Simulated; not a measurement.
# Neighbours in YZn, shell by shell

YZn in the cubic space group Pm3̄m; a = 3.522 Å. This is the relaxed structure, by PBEsol.

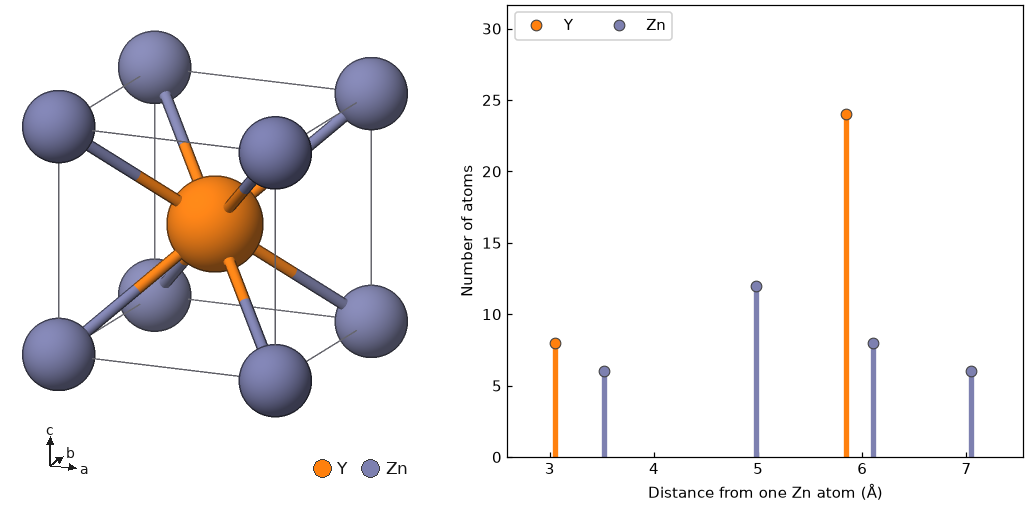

Counting outward from one Zn, the atoms come in shells: 8 Y at 3.05 Å, 6 Zn at 3.52 Å, 12 Zn at 4.98 Å and 24 Y at 5.84 Å. A pair distribution function has its peaks at these distances, each broadened by the atoms' motion. The nearest other Zn atoms lie 3.52 Å away, 1.15 times as far as the first shell.

| distance (Å) | element | atoms |
| --- | --- | --- |
| 3.050 | Y | 8 |
| 3.522 | Zn | 6 |
| 4.980 | Zn | 12 |
| 5.840 | Y | 24 |
| 6.100 | Zn | 8 |
| 7.043 | Zn | 6 |

The run says nothing on whether this crystal structure is the stable one.

Cost of the run (cell relaxation, PBEsol, YZn, 4 atoms, k-mesh 10×10×8, cutoff 420 eV): 3 min of wall time on 4 threads of Arm Neoverse V1, shared host.
